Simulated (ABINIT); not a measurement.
## GaS (P6_3/mmc): G0W0 in ABINIT against the screening cutoff in the self-energy

How does the gap of GaS (P6_3/mmc) converge in the screening cutoff in the self-energy?

Calculated with ABINIT 10.8.3; PBE and many-body steps on it, plane waves.

### 1. The starting structure

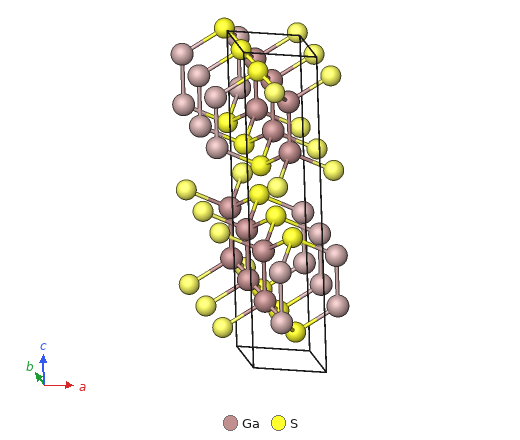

The starting structure, seen slightly off an axis (gallium pink, sulfur yellow). 1×3×1 cells are drawn. Some periodic images of atoms are drawn too.

The cell and positions come from the Crystallography Open Database and are kept as given unless a step says otherwise.

### 2. Screening, 3×3×1 mesh, 429 bands, screening to 176.9 eV

This step: ABINIT 10.8.3; RPA screening on PBE, plane waves, norm-conserving pseudopotentials.

The RPA dielectric matrix is built and inverted for each q.

Input file run.abi:

```
acell 3*1.0 Angstrom
rprim 
  3.585000000019 -0.000000000004 0.000000000000
  -1.792500000006 3.104701072586 0.000000000000
  0.000000000000 0.000000000000 15.500000000000
ntypat 2
znucl 31 16
natom 8
typat 1 1 1 1 2 2 2 2
xred 
  0.333333333333 0.666666666667 0.170000000000
  0.666666666667 0.333333333333 0.670000000000
  0.333333333333 0.666666666667 0.330000000000
  0.666666666667 0.333333333333 0.830000000000
  0.333333333333 0.666666666667 0.600000000000
  0.666666666667 0.333333333333 0.100000000000
  0.333333333333 0.666666666667 0.900000000000
  0.666666666667 0.333333333333 0.400000000000
pp_dirpath "pseudos"
pseudos "Ga.upf, S.upf"
ecut 36
ngkpt 3 3 1
nshiftk 1
shiftk 0 0 0
kptopt 1
chksymbreak 0
istwfk *1
occopt 1
irdwfk 1
optdriver 3
nband 429
ecuteps 6.5
inclvkb 2
awtr 1
symchi 1
indata_prefix "in"
outdata_prefix "out"
tmpdata_prefix "tmp"
```

Launch:

```bash
OMP_NUM_THREADS=1 mpirun -n 8 abinit run.abi > log
```

The program printed:

```text
.Version 10.8.3 of ABINIT. v10.8.2 released Aug 2026.

 Symmetries : space group P6_3/m m c (#194); Bravais hP (primitive hexag.)
[... echo of the input left out ...]
== DATASET  1 ==================================================================
-   mpi_nproc: 8, omp_nthreads: 1 (-1 if OMP is not activated)

--- !DatasetInfo
iteration_state: {dtset: 1, }
dimensions: {natom: 8, nkpt: 3, mband: 429, nsppol: 1, nspinor: 1, nspden: 1, mpw: 12039, }
cutoff_energies: {ecut:  36.0, pawecutdg:  -1.0, }
electrons: {nelect:   7.60000000E+01, charge:   0.00000000E+00, occopt:   1.00000000E+00, tsmear:   1.00000000E-02, }

 SCREENING: Calculation of the susceptibility and dielectric matrices

 Based on a program developped by R.W. Godby, V. Olevano, G. Onida, and L. Reining.
 Incorporated in ABINIT by V. Olevano, G.-M. Rignanese, and M. Torrent.
.Using double precision arithmetic ; gwpc =  8

[... cell and pseudopotentials left out ...]
--------------------------------------------------------------------------------

 ==== K-mesh for the wavefunctions ====
 Number of points in the irreducible wedge :     3
[... list of points left out ...]
 Together with 24 symmetry operations and time-reversal symmetry
 yields     9 points in the full Brillouin Zone.

 ==== Q-mesh for the screening function ====
 Number of points in the irreducible wedge :     3
[... list of points left out ...]
 Together with 24 symmetry operations and time-reversal symmetry
 yields     9 points in the full Brillouin Zone.

 setmesh: FFT mesh size selected  =    24x   24x  120
          total number of points  =        69120

 vcoul_init : cutoff-mode = AUXILIARY_FUNCTION
 q-points for optical limit:   1
     1)      0.000010    0.000020    0.000030

- screening: taking advantage of time-reversal symmetry
- Maximum band index for partially occupied states nbvw = 38
- Remaining bands to be divided among processors   nbcw = 391
- Number of bands treated by each node ~48

 Number of electrons calculated from density =   76.0000; Expected =   76.0000
 average of density, n =  0.065279
 r_s =    1.5407
 omega_plasma =   24.6458 [eV]

 calculating chi0 at frequencies [eV] :
  1    0.000000E+00    0.000000E+00
  2    0.000000E+00    2.464585E+01

--------------------------------------------------------------------------------
  q-point number  1        q = ( 0.000000, 0.000000, 0.000000) [r.l.u.]
--------------------------------------------------------------------------------
[... chi0 elements left out ...]
 For q-point:  0.000010 0.000020 0.000030
  dielectric constant =   9.6858
  dielectric constant without local fields =  11.1015

  Average fulfillment of the sum rule on Im[epsilon] for q-point    1 :     78.89  [%]
[... wings left out ...]
  q-point number  2        q = ( 0.333333, 0.000000, 0.000000) [r.l.u.]
--------------------------------------------------------------------------------
[... chi0 elements left out ...]
  Average fulfillment of the sum rule on Im[epsilon] for q-point    2 :     75.03  [%]

 [... 1 further q-points ...]
```

Elapsed: 3.8 min, on 8 MPI ranks of AMD EPYC 7R43, shared host; peak memory 4.3 GiB; 30 min of CPU time.

Numbers from this step:

```
ε∞ with local fields, on this mesh, along the program's q direction : 9.686
the same without local fields                                       : 11.10
plasma frequency                                                    : 24.65 eV
plane waves in the screening matrix                                 : 909
```

Local fields lower ε∞ by 13 %. On a Γ-centred mesh this coarse the value itself is usually too large, while a short band sum pulls it down.

### 3. 0.7 Ha

This step: G0W0 on PBE, plane waves, norm-conserving pseudopotentials.

Changes to run.abi since step 2:

```diff
@@ -29,8 +29,15 @@
 irdwfk 1
-optdriver 3
+optdriver 4
 nband 429
-ecuteps 6.5
-inclvkb 2
-awtr 1
-symchi 1
+gwcalctyp 0
+ecutsigx 36
+symsigma 1
+nkptgw 1
+kptgw 
+  0.0000000000 0.0000000000 0.0000000000
+bdgw 
+  36 40
+ecuteps 0.7
+irdscr 1
+ppmodel 1
 indata_prefix "in"
```

The program printed:

```text
.Version 10.8.3 of ABINIT. v10.8.2 released Aug 2026.

 Symmetries : space group P6_3/m m c (#194); Bravais hP (primitive hexag.)
[... echo of the input left out ...]
== DATASET  1 ==================================================================
-   mpi_nproc: 8, omp_nthreads: 1 (-1 if OMP is not activated)

--- !DatasetInfo
iteration_state: {dtset: 1, }
dimensions: {natom: 8, nkpt: 3, mband: 429, nsppol: 1, nspinor: 1, nspden: 1, mpw: 12039, }
cutoff_energies: {ecut:  36.0, pawecutdg:  -1.0, }
electrons: {nelect:   7.60000000E+01, charge:   0.00000000E+00, occopt:   1.00000000E+00, tsmear:   1.00000000E-02, }

 SIGMA: Calculation of the GW corrections

 Based on a program developped by R.W. Godby, V. Olevano, G. Onida, and L. Reining.
 Incorporated in ABINIT by V. Olevano, G.-M. Rignanese, and M. Torrent.
.Using double precision arithmetic ; gwpc =  8

[... cell and pseudopotentials left out ...]
--------------------------------------------------------------------------------

 ==== K-mesh for the wavefunctions ====
 Number of points in the irreducible wedge :     3
[... list of points left out ...]
 Together with 24 symmetry operations and time-reversal symmetry
 yields     9 points in the full Brillouin Zone.

 ==== Q-mesh for screening function ====
 Number of points in the irreducible wedge :     3
[... list of points left out ...]
 Together with 24 symmetry operations and time-reversal symmetry
 yields     9 points in the full Brillouin Zone.

 vcoul_init : cutoff-mode = AUXILIARY_FUNCTION
 q-points for optical limit:   1
     1)      0.000010    0.000020    0.000030
 setmesh: FFT mesh size selected  =    32x   32x  160
          total number of points  =       163840

 Number of electrons calculated from density =   76.0000; Expected =   76.0000
 average of density, n =  0.065279
 r_s =    1.5407
 omega_plasma =   24.6458 [eV]

 === KS Band Gaps ===
  >>>> For spin  1
   Minimum direct gap =   1.6510 [eV], located at k-point      :   0.0000  0.0000  0.0000
   Fundamental gap    =   1.6510 [eV], Top of valence bands at :   0.0000  0.0000  0.0000
                                       Bottom of conduction at :   0.0000  0.0000  0.0000
 SIGMA fundamental parameters:
 PLASMON POLE MODEL  1
 number of plane-waves for SigmaX                12001
 number of plane-waves for SigmaC and W             41
 number of plane-waves for wavefunctions         12001
 number of bands                                   429
 number of independent spin polarizations            1
 number of spinorial components                      1
 number of k-points in IBZ                           3
 number of q-points in IBZ                           3
 number of symmetry operations                      24
 number of k-points in BZ                            9
 number of q-points in BZ                            9
 number of frequencies for dSigma/dE                 9
 frequency step for dSigma/dE [eV]                0.25
 number of omega for Sigma on real axis              0
 max omega for Sigma on real axis  [eV]           0.00
 zcut for avoiding poles [eV]                     0.10

 EPSILON^-1 parameters (SCR file):
 dimension of the eps^-1 matrix on file            909
 dimension of the eps^-1 matrix used                41
 number of plane-waves for wavefunctions         12001
 number of bands                                   429
 number of q-points in IBZ                           3
 number of frequencies                               2
 number of real frequencies                          1
 number of imag frequencies                          1

 matrix elements of self-energy operator (all in [eV])

 Perturbative Calculation

--- !SelfEnergy_ee
iteration_state: {dtset: 1, }
kpoint     : [   0.000,    0.000,    0.000, ]
spin       : 1
KS_gap     :    1.651
QP_gap     :    2.595
Delta_QP_KS:    0.944
data: !SigmaeeData |
     Band     E0 <VxcDFT>   SigX SigC(E0)      Z dSigC/dE  Sig(E)    E-E0       E
       36   2.292 -13.993 -17.169   2.898   0.810  -0.235 -14.218  -0.225   2.067
       37   2.292 -13.993 -17.169   2.898   0.810  -0.235 -14.218  -0.225   2.067
       38   3.710 -13.127 -15.447   2.022   0.815  -0.227 -13.370  -0.243   3.467
       39   5.361 -12.227  -7.850  -3.523   0.821  -0.218 -11.526   0.701   6.061
       40   6.061 -12.630  -8.049  -3.533   0.818  -0.223 -11.773   0.857   6.918

== END DATASET(S) ==============================================================
================================================================================

 -outvars: echo values of variables after computation  --------
           etotal      0.0000000000E+00
            nband         429
             nkpt           3
          spgroup         194
 [... the other variables as echoed above ...]

 Calculation completed.
```

Elapsed: 10 s, on 8 MPI ranks; peak memory 1.8 GiB; 76 s of CPU time.

Numbers from this step:

```
G0W0 gap on the points computed              : 2.594 eV
starting gap on the mesh                     : 1.651 eV
k of the valence top                         : 0, 0, 0
k of the conduction bottom                   : 0, 0, 0
Z at the valence top                         : 0.815
Z at the conduction bottom                   : 0.821
least direct G0W0 gap on the computed points : 2.594 eV
```

### 4. 1.3 Ha

Changes to run.abi since step 3:

```diff
@@ -39,3 +39,3 @@
   36 40
-ecuteps 0.7
+ecuteps 1.3
 irdscr 1
```

The program printed:

```text
.Version 10.8.3 of ABINIT. v10.8.2 released Aug 2026.

 Symmetries : space group P6_3/m m c (#194); Bravais hP (primitive hexag.)
[... echo of the input left out ...]
== DATASET  1 ==================================================================
-   mpi_nproc: 8, omp_nthreads: 1 (-1 if OMP is not activated)

--- !DatasetInfo
iteration_state: {dtset: 1, }
dimensions: {natom: 8, nkpt: 3, mband: 429, nsppol: 1, nspinor: 1, nspden: 1, mpw: 12039, }
cutoff_energies: {ecut:  36.0, pawecutdg:  -1.0, }
electrons: {nelect:   7.60000000E+01, charge:   0.00000000E+00, occopt:   1.00000000E+00, tsmear:   1.00000000E-02, }

 SIGMA: Calculation of the GW corrections

 Based on a program developped by R.W. Godby, V. Olevano, G. Onida, and L. Reining.
 Incorporated in ABINIT by V. Olevano, G.-M. Rignanese, and M. Torrent.
.Using double precision arithmetic ; gwpc =  8

[... cell and pseudopotentials left out ...]
--------------------------------------------------------------------------------

 ==== K-mesh for the wavefunctions ====
 Number of points in the irreducible wedge :     3
[... list of points left out ...]
 Together with 24 symmetry operations and time-reversal symmetry
 yields     9 points in the full Brillouin Zone.

 ==== Q-mesh for screening function ====
 Number of points in the irreducible wedge :     3
[... list of points left out ...]
 Together with 24 symmetry operations and time-reversal symmetry
 yields     9 points in the full Brillouin Zone.

 vcoul_init : cutoff-mode = AUXILIARY_FUNCTION
 q-points for optical limit:   1
     1)      0.000010    0.000020    0.000030
 setmesh: FFT mesh size selected  =    32x   32x  160
          total number of points  =       163840

 Number of electrons calculated from density =   76.0000; Expected =   76.0000
[...]
number of q-points in IBZ                           3
 number of symmetry operations                      24
 number of k-points in BZ                            9
 number of q-points in BZ                            9
 number of frequencies for dSigma/dE                 9
 frequency step for dSigma/dE [eV]                0.25
 number of omega for Sigma on real axis              0
 max omega for Sigma on real axis  [eV]           0.00
 zcut for avoiding poles [eV]                     0.10

 EPSILON^-1 parameters (SCR file):
 dimension of the eps^-1 matrix on file            909
 dimension of the eps^-1 matrix used                81
 number of plane-waves for wavefunctions         12001
 number of bands                                   429
 number of q-points in IBZ                           3
 number of frequencies                               2
 number of real frequencies                          1
 number of imag frequencies                          1

 matrix elements of self-energy operator (all in [eV])

 Perturbative Calculation

--- !SelfEnergy_ee
iteration_state: {dtset: 1, }
kpoint     : [   0.000,    0.000,    0.000, ]
spin       : 1
KS_gap     :    1.651
QP_gap     :    2.398
Delta_QP_KS:    0.747
data: !SigmaeeData |
     Band     E0 <VxcDFT>   SigX SigC(E0)      Z dSigC/dE  Sig(E)    E-E0       E
       36   2.292 -13.993 -17.169   2.789   0.792  -0.262 -14.299  -0.307   1.985
       37   2.292 -13.993 -17.169   2.789   0.792  -0.262 -14.299  -0.307   1.985
       38   3.710 -13.127 -15.447   1.912   0.799  -0.251 -13.453  -0.326   3.384
       39   5.361 -12.227  -7.850  -3.856   0.809  -0.237 -11.806   0.421   5.782
       40   6.061 -12.630  -8.049  -3.885   0.804  -0.243 -12.070   0.560   6.621

== END DATASET(S) ==============================================================
================================================================================

 -outvars: echo values of variables after computation  --------
           etotal      0.0000000000E+00
            nband         429
             nkpt           3
          spgroup         194
 [... the other variables as echoed above ...]

 Calculation completed.
```

The job ended after 11 s (8 MPI ranks; peak memory 1.7 GiB).

Numbers from this step:

```
G0W0 gap on the points computed              : 2.398 eV
starting gap on the mesh                     : 1.651 eV
k of the valence top                         : 0, 0, 0
k of the conduction bottom                   : 0, 0, 0
Z at the valence top                         : 0.799
Z at the conduction bottom                   : 0.809
least direct G0W0 gap on the computed points : 2.398 eV
```

### 5. 2.3 Ha

The self-energy is evaluated for the states that the input lists, and the levels follow from it, in one-shot runs by the linearised quasiparticle equation.

Changes to run.abi since step 4:

```diff
@@ -39,3 +39,3 @@
   36 40
-ecuteps 1.3
+ecuteps 2.3
 irdscr 1
```

The program printed:

```text
.Version 10.8.3 of ABINIT. v10.8.2 released Aug 2026.

 Symmetries : space group P6_3/m m c (#194); Bravais hP (primitive hexag.)
[... echo of the input left out ...]
== DATASET  1 ==================================================================
-   mpi_nproc: 8, omp_nthreads: 1 (-1 if OMP is not activated)

--- !DatasetInfo
iteration_state: {dtset: 1, }
dimensions: {natom: 8, nkpt: 3, mband: 429, nsppol: 1, nspinor: 1, nspden: 1, mpw: 12039, }
cutoff_energies: {ecut:  36.0, pawecutdg:  -1.0, }
[...]
38   3.710 -13.127 -15.447   1.633   0.789  -0.268 -13.669  -0.542   3.168
       39   5.361 -12.227  -7.850  -4.036   0.800  -0.251 -11.954   0.273   5.633
       40   6.061 -12.630  -8.049  -4.121   0.795  -0.258 -12.264   0.366   6.427

== END DATASET(S) ==============================================================
================================================================================

 -outvars: echo values of variables after computation  --------
           etotal      0.0000000000E+00
            nband         429
             nkpt           3
          spgroup         194
 [... the other variables as echoed above ...]

 Calculation completed.
```

Wall time 12 s (8 MPI ranks); peak memory 1.9 GiB; 89 s of CPU time.

Numbers from this step:

- G0W0 gap on the points computed: 2.465 eV
- starting gap on the mesh: 1.651 eV
- k of the valence top: 0, 0, 0
- k of the conduction bottom: 0, 0, 0
- least direct G0W0 gap on the computed points: 2.465 eV

The gap on the mesh goes from 1.65 eV to 2.46 eV, a correction of +0.81 eV.

### 6. 3.2 Ha

Changes to run.abi since step 5:

```diff
@@ -39,3 +39,3 @@
   36 40
-ecuteps 2.3
+ecuteps 3.2
 irdscr 1
```

The program printed:

```text
.Version 10.8.3 of ABINIT. v10.8.2 released Aug 2026.

 Symmetries : space group P6_3/m m c (#194); Bravais hP (primitive hexag.)
[... echo of the input left out ...]
== DATASET  1 ==================================================================
-   mpi_nproc: 8, omp_nthreads: 1 (-1 if OMP is not activated)

--- !DatasetInfo
iteration_state: {dtset: 1, }
dimensions: {natom: 8, nkpt: 3, mband: 429, nsppol: 1, nspinor: 1, nspden: 1, mpw: 12039, }
cutoff_energies: {ecut:  36.0, pawecutdg:  -1.0, }
[...]
38   3.710 -13.127 -15.447   1.455   0.784  -0.276 -13.805  -0.678   3.032
       39   5.361 -12.227  -7.850  -4.150   0.795  -0.258 -12.046   0.181   5.542
       40   6.061 -12.630  -8.049  -4.246   0.790  -0.265 -12.366   0.265   6.326

== END DATASET(S) ==============================================================
================================================================================

 -outvars: echo values of variables after computation  --------
           etotal      0.0000000000E+00
            nband         429
             nkpt           3
          spgroup         194
 [... the other variables as echoed above ...]

 Calculation completed.
```

The job ended after 17 s (8 MPI ranks; peak memory 2.5 GiB; 2.2 min of CPU time).

Numbers from this step:

```
G0W0 gap on the points computed              : 2.51 eV
starting gap on the mesh                     : 1.651 eV
k of the valence top                         : 0, 0, 0
k of the conduction bottom                   : 0, 0, 0
least direct G0W0 gap on the computed points : 2.51 eV
```

Against the run before, the gap moves by +0.045 eV.

(Continued in part 2 of 2.)

[Paths, hosts, dates, memory and timing lines, banners, echoed tables and standing remarks are left out of the program output.]

[Logs are printed without paths, hosts, clocks, repeated set-up lines and the standing remarks that a program may print on its own settings, such as how far it seeks lower states.]

[Runs of the session that timed out or met a known fault of the program may be left out.]

[Hosts, paths, dates, database ids (printed as entryN), source tags and the programs' standing remarks are cut or masked in the printed files.]

[G0W0 gaps are taken among the corrected bands and points alone; a level outside them can change the order at an edge.]

[Where the unnamed code stands beside ABINIT at settings called matched, ABINIT's density can come from a denser mesh and the files from another edition; pairs whose starting gaps differed by over 0.03 eV were left out, so agreement reads better than it is.]
